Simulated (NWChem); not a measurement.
# B3LYP/6-31G(d) (Cartesian functions) run of OF2 (oxygen difluoride)

Aim: the vertical ionisation energy of OF2 (oxygen difluoride) at B3LYP/6-31G* (Cartesian functions), from 2 runs. 

The results are computed with NWChem 7.3.0.

2 further runs of the same task are left out: 2 set aside as unsound or not needed.

**Measured values to compare with.**

NIST CCCBDB quotes, for the gas: dipole moment 0.3 D.

The runs below are set against these values where they give the same quantity.

**1. Starting point**

OF2: 3 atoms, total charge 0, spin state singlet. SMILES: `FOF`. Geometry: relaxed at PBE0-D4/def2-TZVP.

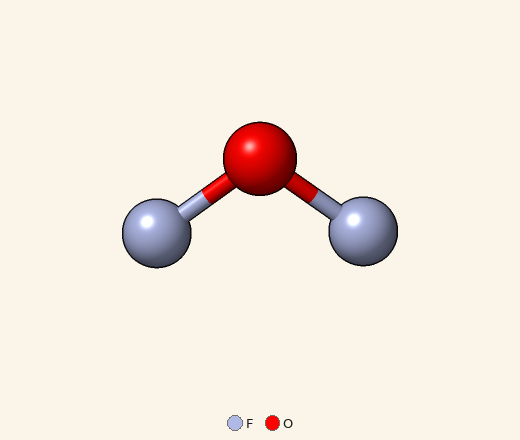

The structure, seen from a chosen angle (fluorine light blue, oxygen red).

**2. Energy and forces at B3LYP/6-31G(d) (Cartesian functions)**

run.py reads:

```python
from ase import Atoms
from ase.calculators.nwchem import NWChem

atoms = Atoms('FOF', positions=[
    [0.953290, -0.339960, 0.488270],
    [0.000520, 0.563910, 0.062040],
    [-0.953810, -0.223960, -0.550310],
])

calc = NWChem(
    label='job',
    theory='dft',
    memory='2200 mb',
    basis='6-31G*',
    dft={'xc': 'b3lyp', 'mult': '1', 'grid': 'xfine', 'convergence': 'energy 1e-08', 'iterations': '100', 'mulliken': None},
)
atoms.calc = calc

forces = atoms.get_forces()
print("Total energy (eV):", round(atoms.get_potential_energy(), 6))
print("forces (eV/A):")
for s, f in zip(atoms.symbols, forces):
    print(f"{s:2s} {f[0]:10.5f} {f[1]:10.5f} {f[2]:10.5f}")
print("dipole (e A):", atoms.get_dipole_moment().round(4))
```

Run with:

```console
$ export ASE_NWCHEM_COMMAND="nwchem PREFIX.nwi > PREFIX.nwo"
$ python run.py
```

What it wrote:

```text
Total energy (eV): -7473.572577
forces (eV/A):
F     0.79776   -0.69260    0.36391
O     0.00098    1.28787    0.14156
F    -0.79869   -0.59526   -0.50548
dipole (e A): [0.     0.0341 0.0038]
```

The calculator wrote job.nwi:

```
title "job"

permanent_dir job

scratch_dir job

start job

geometry units angstrom nocenter noautosym noautoz
  F  9.5328999999999997e-01 -3.3995999999999998e-01 4.8826999999999998e-01
  O  5.1999999999999995e-04 5.6391000000000002e-01 6.2039999999999998e-02
  F  -9.5381000000000005e-01 -2.2395999999999999e-01 -5.5030999999999997e-01
end

memory 2200 mb

basis noprint
   * library 6-31G*
end

dft
  xc b3lyp
  mult 1
  grid xfine
  convergence energy 1e-08
  iterations 100
  mulliken
end

task dft gradient
```

job.nwo (excerpt; [...] marks lines left out):

```text
[...]
          Wavefunction type:  closed shell.
          No. of atoms     :     3
          No. of electrons :    26
[...]
          Charge           :     0
          Spin multiplicity:     1
[...]
          AO basis - number of functions:    45
[...]
              XC Information
              --------------
                         B3LYP Method XC Potential
                     Hartree-Fock (Exact) Exchange  0.200
                        Slater Exchange Functional  0.800 local
                    Becke 1988 Exchange Functional  0.720 non-local
              Lee-Yang-Parr Correlation Functional  0.810
                  VWN I RPA Correlation Functional  0.190 local
[...]
 d= 0,ls=0.0,diis     1   -274.5306270163 -3.49D+02  2.97D-02  1.28D+00     0.5
[...]
 d= 0,ls=0.0,diis     8   -274.6487286597  4.78D-10  1.28D-06  1.44D-08     2.7
         Total DFT energy =     -274.648728659716
      One electron energy =     -530.493284484458
           Coulomb energy =      210.270483630373
    Exchange-Corr. energy =      -29.325259559800
 Nuclear repulsion energy =       74.899331754170
[...]
      Total Density - Mulliken Population Analysis
     ---------------------------------------------
    Atom       Charge   Shell Charges
 -----------   ------   -------------------------------------------------------
    1 F    9     9.11   1.99  0.98  3.23  0.96  1.87  0.07
    2 O    8     7.78   1.99  1.02  2.64  0.87  1.19  0.07
    3 F    9     9.11   1.99  0.98  3.23  0.96  1.87  0.07
[...]
  wavefunction    = closed shell
                         DFT ENERGY GRADIENTS
    atom               coordinates                        gradient
                 x          y          z           x          y          z
   1 F       1.801457  -0.642431   0.922697   -0.015514   0.013469  -0.007077
   2 O       0.000983   1.065635   0.117239   -0.000019  -0.025045  -0.002753
   3 F      -1.802440  -0.423223  -1.039935    0.015532   0.011576   0.009830
[...]
```

It took 4.2 s on 1 thread of Intel Xeon 6975P-C (Granite Rapids), shared host; peak memory 0.12 GiB.

**3. The doublet cation: the energy at UB3LYP/6-31G(d) (Cartesian functions)**

f2o.nw reads:

```
start f2o
title "oxygen difluoride"
memory stack 880 mb heap 220 mb global 1100 mb
charge 1

geometry units angstrom noautosym nocenter noautoz
  F      0.953290    -0.339960     0.488270
  O      0.000520     0.563910     0.062040
  F     -0.953810    -0.223960    -0.550310
end

basis
  F library 6-31G*
  O library 6-31G*
end

dft
  xc b3lyp
  mult 2
  grid xfine
  convergence energy 1e-08
  iterations 100
  mulliken
end

task dft
```

Run with:

```console
$ nwchem f2o.nw > f2o.out
```

What it wrote (excerpt; [...] marks lines left out):

```text
[...]
          Wavefunction type:  spin polarized.
          No. of atoms     :     3
          No. of electrons :    25
[...]
          Charge           :     1
          Spin multiplicity:     2
[...]
          AO basis - number of functions:    45
[...]
              XC Information
              --------------
                         B3LYP Method XC Potential
                     Hartree-Fock (Exact) Exchange  0.200
                        Slater Exchange Functional  0.800 local
                    Becke 1988 Exchange Functional  0.720 non-local
              Lee-Yang-Parr Correlation Functional  0.810
                  VWN I RPA Correlation Functional  0.190 local
[...]
 d= 0,ls=0.0,diis     1   -273.8884054694 -3.49D+02  2.37D-02  8.25D-01     0.8
[...]
 d= 0,ls=0.0,diis    13   -274.1766926394 -1.05D-09  3.27D-07  1.61D-10     9.9
[...]
         Total DFT energy =     -274.176692639401
      One electron energy =     -519.692225976682
           Coulomb energy =      199.370964037657
    Exchange-Corr. energy =      -28.754762454545
 Nuclear repulsion energy =       74.899331754170
[...]
      Total Density - Mulliken Population Analysis
     ---------------------------------------------
    Atom       Charge   Shell Charges
 -----------   ------   -------------------------------------------------------
    1 F    9     8.81   1.99  1.04  3.15  0.89  1.64  0.10
    2 O    8     7.38   1.99  1.09  2.50  0.79  0.91  0.09
    3 F    9     8.81   1.99  1.04  3.15  0.89  1.64  0.10
[...]
      <S2> =      0.7533 (Exact =     0.7500)
[...]
```

It took 11 s on 1 thread of Intel Xeon 6975P-C (Granite Rapids), shared host; peak memory 0.12 GiB.

**4. Results**

Level: B3LYP/6-31G* (Cartesian functions).

| quantity | value |
| --- | --- |
| singlet OF2: total energy | -274.64873 Eh |
| singlet OF2: dipole moment | 0.16 D |
| singlet OF2: HOMO energy | -8.80 eV |
| singlet OF2: LUMO energy | -1.77 eV |
| singlet OF2: HOMO–LUMO gap | 7.03 eV |
| singlet OF2: largest force on an atom | 1.296 eV/Å |
| doublet cation: total energy | -274.17669 Eh |
| doublet cation: HOMO energy (highest over α and β) | -21.39 eV |
| doublet cation: LUMO energy (lowest over α and β) | -16.87 eV |
| doublet cation: ⟨S²⟩ | 0.753 |
| vertical ionisation energy (to the doublet cation) | 12.845 eV |

What this shows: The vertical ionisation energy comes to 12.84 eV (1239 kJ/mol). The largest force (singlet OF2) is 1.30 eV/Å: the shape isn't a stationary point for this species at this level. The negative HOMO energy of the first species, 8.80 eV, lies 4.05 eV below that difference. Mulliken charges (singlet OF2) run from -0.11 on F1 to +0.22 on O2; they depend strongly on the basis. At B3LYP/6-31G*: Experiment gives 0.30 D for the dipole moment (NIST CCCBDB), so the computed value is 0.14 D (45 %) too low. Mulliken charges (doublet cation) run from +0.19 on F1 to +0.62 on O2; they depend strongly on the basis.
